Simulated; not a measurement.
**Geometry relaxation, with input and output: Hf8O19 (part 3 of 6)**

Continued. System: Hf8O19 (slab, 27 atoms in the cell). Method: DFT PBE+D3(BJ), scalar-relativistic, plane waves, PAW, no spin polarisation; cutoff 420 eV, 3×3×1 k-mesh, Gaussian smearing of 0.05 eV. The structure derives from an entry of the Crystallography Open Database. The input holds or restrains some coordinates. It belongs to a series of runs on one base structure; here: 1 O3 a cell, donor, over a bridge O-Hf site.

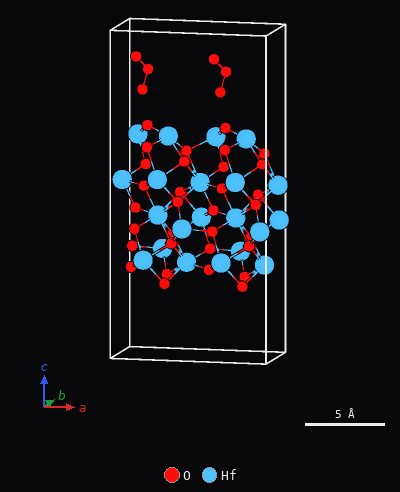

*The geometry at step 2 of the log (ball-and-stick view of the 2 × 1 repeat of the cell, with the vacuum cut short, seen slightly off an axis).*

Output, continued
```
  k-point 0: bands = ["-60.3769", "-60.3199", "-60.2645", "-60.2099", "-60.1991", "-60.1431", "-60.1129", "-59.5677", "-29.3641", "-29.3193", "-29.3009", "-29.2338", "-29.1765", "-29.1264", "-29.1115", "-29.0575", "-29.0485", "-29.0373", "-29.0184", "-29.0018", "-28.9621", "-28.9316", "-28.9219", "-28.9017", "-28.8742", "-28.8546", "-28.8080", "-28.7948", "-28.7632", "-28.3941", "-28.3162", "-28.2920", "-24.4229", "-17.7282", "-17.1966", "-16.6872", "-16.6031", "-16.4394", "-16.3118", "-16.2617",
      "-16.0787", "-16.0459", "-15.9549", "-15.8648", "-15.8251", "-15.7778", "-15.4375", "-15.1829", "-14.8890", "-14.7260", "-13.7471", "-10.2634", "-10.2574", "-10.2492", "-10.2399", "-10.2360", "-10.2269", "-10.2214", "-10.1964", "-10.1905", "-10.1865", "-10.1835", "-10.1764", "-10.1682", "-10.1637", "-10.1543", "-10.1533", "-10.1324", "-10.1267", "-10.1045", "-10.0951", "-10.0919", "-10.0914", "-10.0836", "-10.0806", "-10.0798", "-10.0780", "-10.0773", "-10.0736", "-10.0717",
      "-10.0684", "-10.0609", "-10.0584", "-10.0544", "-10.0509", "-10.0417", "-10.0396", "-10.0280", "-10.0270", "-10.0219", "-10.0078", "-10.0064", "-9.9975", "-9.9731", "-9.9691", "-9.9632", "-9.9557", "-9.9432", "-9.9343", "-9.9320", "-9.4456", "-9.4405", "-9.4368", "-9.4249", "-9.4217", "-9.4046", "-9.3964", "-6.9259", "-5.8856", "-5.5381", "-5.0812", "-4.9276", "-4.5760", "-4.3568", "-4.2326", "-4.1706", "-4.1246", "-3.9262", "-3.9013", "-3.5848",
      "-3.3991", "-3.3328", "-3.2788", "-3.0022", "-2.7978", "-2.7314", "-2.6780", "-2.6227", "-2.5011", "-2.4330", "-2.3027", "-2.2373", "-2.1755", "-2.0861", "-2.0124", "-1.9424", "-1.8691", "-1.7832", "-1.6885", "-1.4496", "-1.3852", "-1.3578", "-1.3162", "-1.0850", "-1.0008", "-0.9618", "-0.8631", "-0.8306", "-0.7708", "-0.5560", "-0.4875", "-0.4625", "-0.4398", "-0.3286", "-0.3022", "-0.1610", "0.0072", "0.0882", "0.3337", "0.5520",
      "0.5617", "1.0335", "1.0924", "4.5471", "4.8707", "5.0570", "5.1871", "5.3220", "5.4055", "5.5175", "5.6872", "5.8518", "5.9402", "5.9640", "6.0441", "6.1718", "6.4007", "6.5350", "6.6838", "6.7528", "6.8761", "6.9023", "6.9509", "7.0599", "7.0977", "7.3253", "7.4018", "7.6201", "7.7113", "7.8496", "7.8827", "7.9807", "8.0695", "8.1543"]
  k-point 1: bands = ["-60.3766", "-60.3202", "-60.2644", "-60.2082", "-60.2008", "-60.1431", "-60.1130", "-59.5678", "-29.3208", "-29.2901", "-29.2583", "-29.2116", "-29.1736", "-29.1405", "-29.1095", "-29.0730", "-29.0630", "-29.0377", "-29.0159", "-28.9972", "-28.9702", "-28.9525", "-28.9448", "-28.9034", "-28.8925", "-28.8645", "-28.8036", "-28.7975", "-28.7895", "-28.4051", "-28.3374", "-28.2912", "-24.4201", "-17.3671", "-16.9671", "-16.6966", "-16.6201", "-16.5224", "-16.3895", "-16.3058",
      "-16.1452", "-16.0821", "-15.9722", "-15.8931", "-15.8286", "-15.8059", "-15.4070", "-15.3245", "-14.9921", "-14.8086", "-13.6789", "-10.2595", "-10.2586", "-10.2475", "-10.2418", "-10.2363", "-10.2267", "-10.2195", "-10.1971", "-10.1896", "-10.1861", "-10.1822", "-10.1777", "-10.1707", "-10.1621", "-10.1543", "-10.1518", "-10.1281", "-10.1269", "-10.1006", "-10.0940", "-10.0927", "-10.0906", "-10.0857", "-10.0835", "-10.0796", "-10.0774", "-10.0753", "-10.0723", "-10.0709",
      "-10.0679", "-10.0628", "-10.0587", "-10.0543", "-10.0511", "-10.0422", "-10.0382", "-10.0314", "-10.0274", "-10.0187", "-10.0105", "-10.0074", "-9.9987", "-9.9729", "-9.9693", "-9.9664", "-9.9625", "-9.9429", "-9.9326", "-9.9244", "-9.4445", "-9.4409", "-9.4379", "-9.4268", "-9.4204", "-9.4044", "-9.3957", "-7.0109", "-5.8002", "-5.5978", "-4.6905", "-4.6202", "-4.3549", "-4.2675", "-4.1218", "-4.0371", "-3.8551", "-3.7840", "-3.7458", "-3.6383",
      "-3.5509", "-3.4914", "-3.4217", "-3.2522", "-3.0687", "-2.9099", "-2.8242", "-2.6581", "-2.6059", "-2.4594", "-2.3483", "-2.2144", "-2.1264", "-2.0070", "-1.9147", "-1.8193", "-1.7707", "-1.6718", "-1.5807", "-1.5076", "-1.4493", "-1.3519", "-1.2546", "-1.1375", "-1.0322", "-1.0085", "-0.8481", "-0.8251", "-0.7681", "-0.6994", "-0.6586", "-0.6172", "-0.4934", "-0.4287", "-0.3311", "-0.2201", "-0.0904", "0.0156", "0.1655", "0.3567",
      "0.4483", "0.7756", "1.0335", "4.9891", "5.1135", "5.1792", "5.3200", "5.3891", "5.4854", "5.5960", "5.7120", "5.8760", "5.9909", "6.0193", "6.1338", "6.2717", "6.4056", "6.6347", "6.6851", "6.7552", "6.8198", "6.9108", "7.0101", "7.1573", "7.2418", "7.3249", "7.6175", "7.6873", "7.7587", "7.8965", "8.0351", "8.1926", "8.3377", "8.3605"]
  k-point 2: bands = ["-60.3767", "-60.3199", "-60.2644", "-60.2093", "-60.1999", "-60.1431", "-60.1130", "-59.5678", "-29.3279", "-29.3011", "-29.2551", "-29.2206", "-29.1799", "-29.1348", "-29.0998", "-29.0820", "-29.0614", "-29.0323", "-29.0202", "-29.0007", "-28.9644", "-28.9539", "-28.9401", "-28.8915", "-28.8859", "-28.8701", "-28.8052", "-28.8006", "-28.7917", "-28.4032", "-28.3353", "-28.2890", "-24.4208", "-17.4047", "-16.9738", "-16.6547", "-16.4930", "-16.4718", "-16.3989", "-16.2828",
      "-16.2083", "-16.0969", "-16.0309", "-15.9074", "-15.8300", "-15.7808", "-15.3506", "-15.3346", "-15.0706", "-14.7458", "-13.7220", "-10.2608", "-10.2573", "-10.2483", "-10.2410", "-10.2356", "-10.2279", "-10.2208", "-10.1968", "-10.1883", "-10.1854", "-10.1834", "-10.1769", "-10.1715", "-10.1618", "-10.1570", "-10.1516", "-10.1308", "-10.1246", "-10.1011", "-10.0940", "-10.0905", "-10.0897", "-10.0866", "-10.0842", "-10.0829", "-10.0765", "-10.0754", "-10.0735", "-10.0702",
      "-10.0689", "-10.0636", "-10.0596", "-10.0552", "-10.0514", "-10.0433", "-10.0368", "-10.0315", "-10.0257", "-10.0222", "-10.0081", "-10.0038", "-9.9985", "-9.9726", "-9.9724", "-9.9636", "-9.9590", "-9.9463", "-9.9345", "-9.9223", "-9.4445", "-9.4403", "-9.4366", "-9.4301", "-9.4208", "-9.4036", "-9.3948", "-6.9316", "-5.8858", "-5.6204", "-4.9243", "-4.8122", "-4.5124", "-4.3145", "-4.2371", "-4.1818", "-4.0027", "-3.9371", "-3.7878", "-3.6455",
      "-3.5281", "-3.4407", "-3.3441", "-3.2335", "-3.0725", "-2.9113", "-2.6864", "-2.6657", "-2.5019", "-2.4366", "-2.2539", "-2.1850", "-2.0995", "-1.9573", "-1.8599", "-1.7565", "-1.6874", "-1.6083", "-1.4974", "-1.4514", "-1.3386", "-1.2732", "-1.1872", "-1.1501", "-1.0583", "-1.0289", "-1.0041", "-0.8327", "-0.7609", "-0.6996", "-0.5911", "-0.5707", "-0.4951", "-0.3582", "-0.1848", "-0.1122", "-0.0297", "0.1139", "0.2818", "0.4951",
      "0.5577", "0.8887", "0.9724", "4.4670", "4.7932", "4.9052", "5.1201", "5.3062", "5.4244", "5.4965", "5.6601", "5.7961", "5.8441", "6.0429", "6.1488", "6.3013", "6.3879", "6.5572", "6.6665", "6.7370", "6.9546", "7.0549", "7.1902", "7.2170", "7.3064", "7.5128", "7.5904", "7.7238", "7.8780", "7.9986", "8.1155", "8.2750", "8.4056", "8.4701"]
  k-point 4: bands = ["-60.3765", "-60.3201", "-60.2644", "-60.2081", "-60.2011", "-60.1431", "-60.1131", "-59.5678", "-29.3536", "-29.3175", "-29.2849", "-29.2529", "-29.2057", "-29.1261", "-29.1051", "-29.0749", "-29.0475", "-29.0279", "-29.0097", "-28.9948", "-28.9731", "-28.9187", "-28.9150", "-28.8937", "-28.8808", "-28.8565", "-28.8048", "-28.8013", "-28.7872", "-28.3942", "-28.3297", "-28.2866", "-24.4206", "-17.2174", "-16.9564", "-16.8098", "-16.6762", "-16.5265", "-16.4133", "-16.2765",
      "-16.1765", "-16.0856", "-16.0301", "-15.8950", "-15.8095", "-15.7598", "-15.3359", "-15.2752", "-15.0689", "-14.8045", "-13.6776", "-10.2602", "-10.2574", "-10.2489", "-10.2417", "-10.2341", "-10.2251", "-10.2206", "-10.1974", "-10.1900", "-10.1847", "-10.1827", "-10.1780", "-10.1719", "-10.1655", "-10.1573", "-10.1551", "-10.1295", "-10.1269", "-10.0990", "-10.0927", "-10.0912", "-10.0904", "-10.0844", "-10.0821", "-10.0806", "-10.0784", "-10.0749", "-10.0722", "-10.0686",
      "-10.0676", "-10.0618", "-10.0567", "-10.0556", "-10.0507", "-10.0469", "-10.0415", "-10.0330", "-10.0276", "-10.0252", "-10.0121", "-10.0067", "-9.9997", "-9.9727", "-9.9717", "-9.9656", "-9.9621", "-9.9490", "-9.9363", "-9.9200", "-9.4447", "-9.4411", "-9.4381", "-9.4309", "-9.4232", "-9.4045", "-9.3945", "-6.9974", "-5.7897", "-5.5343", "-4.7183", "-4.3826", "-4.2205", "-4.1196", "-4.0373", "-3.9785", "-3.8914", "-3.8586", "-3.7915", "-3.7372",
      "-3.5792", "-3.4796", "-3.3272", "-3.1716", "-3.0044", "-2.8289", "-2.6405", "-2.5729", "-2.5208", "-2.3739", "-2.2307", "-2.1868", "-2.0912", "-2.0611", "-1.9790", "-1.8374", "-1.7508", "-1.7144", "-1.6038", "-1.5713", "-1.4657", "-1.4080", "-1.3345", "-1.2631", "-1.1920", "-1.0922", "-0.9795", "-0.9206", "-0.8586", "-0.7768", "-0.6792", "-0.6250", "-0.5141", "-0.4684", "-0.3620", "-0.2615", "-0.1903", "-0.0776", "0.1233", "0.3741",
      "0.4381", "0.5521", "1.0744", "4.6850", "4.8771", "4.9045", "5.1237", "5.3839", "5.4932", "5.6254", "5.6978", "5.8244", "5.8769", "5.9432", "6.1365", "6.3031", "6.4321", "6.4939", "6.5974", "6.6978", "6.7869", "6.9106", "7.0297", "7.1368", "7.2953", "7.3929", "7.6048", "7.6366", "7.9056", "8.0709", "8.2738", "8.3643", "8.5001", "8.5785"]
--- Relaxed structure (44 steps of the walk, 44 accepted, 0 SCFs on fresh bases) ---
  F+E_penalty+E_count = -136585.56445686 eV   max|allowed force component| = 1.095e-2 eV/Å
  atoms:
    - { symbol: O, position: [0.634792214, 0.24191816589999998, 0.2670556001] }
    - { symbol: O, position: [0.5361300047, 0.7580818340999999, 0.27433412309999994] }
    - { symbol: O, position: [0.1832406024, 0.3358219385999999, 0.29831752759999997] }
    - { symbol: Hf, position: [0.8445046142, 0.5424419733999999, 0.30706538369999997] }
    - { symbol: Hf, position: [0.41187871379999996, 0.04244197339999999, 0.32166539909999997] }
    - { symbol: O, position: [0.0731427257, 0.8358219385999999, 0.3304132551999999] }
    - { symbol: O, position: [0.7202533234, 0.2580818341, 0.35439665969999995] }
    - { symbol: O, position: [0.6215911141, 0.7419181658999999, 0.36167518279999994] }
    - { symbol: O, position: [0.2687017118, 0.16417806139999996, 0.3856585872] }
    - { symbol: Hf, position: [0.9299657236, 0.9575580265999998, 0.3944064433999999] }
    - { symbol: Hf, position: [0.4973398231999999, 0.4575580266, 0.4090064587999999] }
    - { symbol: O, position: [0.15860383509999998, 0.6641780614, 0.4177543148999999] }
    - { symbol: O, position: [0.8025417563351298, 0.2406019568322241, 0.44157616428228147] }
    - { symbol: O, position: [0.7074475222367758, 0.7562738452924586, 0.4509634904284169] }
    - { symbol: O, position: [0.35026434723248445, 0.3319926917531595, 0.47272793452988876] }
    - { symbol: Hf, position: [0.01810925313118052, 0.5434132425073381, 0.4821885180156393] }
    - { symbol: Hf, position: [0.5812872747923924, 0.04476137708931566, 0.49633198963936825] }
    - { symbol: O, position: [0.2430303937399878, 0.8336212652893168, 0.5064906108483691] }
    - { symbol: O, position: [0.8783160451098962, 0.26575571998440384, 0.5276749935420877] }
    - { symbol: O, position: [0.7920637547086541, 0.7506428088505039, 0.5416157408945168] }
    - { symbol: O, position: [0.4192864100432404, 0.18067071379188446, 0.5598929716176411] }
    - { symbol: Hf, position: [0.10619416980216631, 0.9592553191329017, 0.5718557293785802] }
    - { symbol: Hf, position: [0.6505580562063135, 0.4586504758395296, 0.5822922249365632] }
    - { symbol: O, position: [0.3249245891687222, 0.6676394207161787, 0.5953341333581118] }
    - { symbol: O, position: [-0.10539877830342818, 1.2038431809722516, 0.6137028064712761] }
    - { symbol: O, position: [-0.06071209494671919, 0.8380519516533803, 0.6425188902485892] }
    - { symbol: O, position: [-0.24330275120105707, 0.6747479021930123, 0.6467389728023312] }
```

Trajectory as extended XYZ (Å, eV, eV/Å), 31 of the 44 frames kept, from step=1 to step=44
```
27
Lattice="5.1261 0.0000 0.0000 0.0000 5.2022 0.0000 0.0000 0.0000 29.9563" Properties=species:S:1:pos:R:3:forces:R:3 step=1 energy=-136579.13935
O     3.2540    1.2585    8.0000   -0.0950   0.3359   1.7996
O     2.7483    3.9437    8.2180    1.5523   0.2577   1.3033
O     0.9393    1.7470    8.9365   -0.8156   0.2141   0.4603
Hf    4.3290    2.8219    9.1985   -1.1719  -1.7237  -2.0729
Hf    2.1113    0.2208    9.6359    0.4910   0.6262  -4.4237
O     0.3749    4.3481    9.8980   -0.4405   0.2118   1.0429
O     3.6921    1.3426   10.6164    0.2924   0.3049   1.7877
O     3.1863    3.8596   10.8345    0.2140  -0.4702   2.0268
O     1.3774    0.8541   11.5529   -0.1057   0.4510   1.6433
Hf    4.7671    4.9814   11.8150    0.0796   0.3833  -2.5539
Hf    2.5494    2.3803   12.2523    0.0809  -0.2849  -2.0825
O     0.8130    3.4552   12.5144   -0.0745  -0.3174   1.0488
O     4.1313    1.2801   13.3097   -0.0016   0.0072   0.0332
O     3.6228    3.9618   13.5552   -0.0005   0.0068   0.0348
O     1.7897    1.7276   14.2186    0.0045  -0.0017   0.0170
Hf    0.0899    2.8160   14.3978    0.0358   0.0278  -0.0396
Hf    3.0267    0.2706   14.8707   -0.0495  -0.0198  -0.0238
O     1.2587    4.3439   15.2192    0.0103   0.0313  -0.0169
O     4.5026    1.4301   15.9289    0.0350  -0.0329   0.0706
O     4.0318    3.9738   16.2293   -0.0114   0.0059   0.0240
O     2.1652    0.9404   16.8488    0.0759   0.0548  -0.1082
Hf    0.5877    4.9601   17.0431    0.2635  -0.1412   0.4964
Hf    3.1749    2.5251   17.3618   -0.3933   0.1569   0.3876
O     1.6042    3.5697   17.9852    0.5014  -0.8003  -1.8213
O     1.0960    4.2649   19.9752   -0.5551   0.4287   1.1776
O     1.4426    4.4928   21.2704    1.1546   1.1037  -0.9526
O     0.7493    4.0370   22.1843   -1.0750  -0.8144   0.7417
27
Lattice="5.1261 0.0000 0.0000 0.0000 5.2022 0.0000 0.0000 0.0000 29.9563" Properties=species:S:1:pos:R:3:forces:R:3 step=2 energy=-136579.50179
O     3.2540    1.2585    8.0000   -0.0956   0.3347   1.7979
O     2.7483    3.9437    8.2180    1.5509   0.2568   1.2975
O     0.9393    1.7470    8.9365   -0.8138   0.2156   0.4544
Hf    4.3290    2.8219    9.1985   -1.1711  -1.7204  -2.0602
Hf    2.1113    0.2208    9.6359    0.4900   0.6241  -4.4052
O     0.3749    4.3481    9.8980   -0.4383   0.2093   1.0342
O     3.6921    1.3426   10.6164    0.2925   0.3053   1.7800
O     3.1863    3.8596   10.8345    0.2135  -0.4641   2.0222
O     1.3774    0.8541   11.5529   -0.1038   0.4469   1.6317
Hf    4.7671    4.9814   11.8150    0.0860   0.3850  -2.5161
Hf    2.5494    2.3803   12.2523    0.1106  -0.3054  -2.0335
O     0.8130    3.4552   12.5144   -0.0220  -0.3463   1.0385
O     4.1341    1.2804   13.3111    0.0115  -0.0290  -0.0185
O     3.6290    3.9555   13.5566   -0.0283   0.0313   0.0149
O     1.7980    1.7230   14.2212   -0.0067   0.0451  -0.0194
Hf    0.0984    2.8125   14.3985    0.0707   0.0386   0.0268
Hf    3.0358    0.2630   14.8692   -0.0810  -0.0674   0.0100
O     1.2633    4.3452   15.2164   -0.0135   0.0353  -0.1187
O     4.5274    1.4095   15.9274   -0.0330   0.0521   0.0982
O     4.0427    3.9631   16.2382   -0.0088  -0.0470   0.0021
O     2.1860    0.9205   16.8408    0.0748  -0.1082  -0.0642
Hf    0.6063    4.9448   17.0520    0.1174  -0.0194   0.3543
Hf    3.2096    2.4890   17.3629    0.0263   0.0399   0.2304
O     1.6016    3.4792   17.8696    0.1112  -0.3580  -0.5186
O     1.0396    4.3903   20.0193   -0.1877   0.3067   0.4686
O     1.3437    4.6541   21.3171   -0.1462   0.1837  -0.2810
O     0.7218    3.9913   22.2018   -0.0021  -0.0405  -0.2267
```

The PBE+D3(BJ) relaxation behind this (27 atoms in its input) took 19 min (wall time) on 4 threads of Intel Xeon 6975P-C (Granite Rapids), with a peak memory of 3.3 GiB. Command: `dft run input.yaml --threads 4 --pin off --max-ram 10240MiB --backend cpu --events-out ev --progress --plain --runs-dir out`. The host was shared with other jobs. The program was a development build.
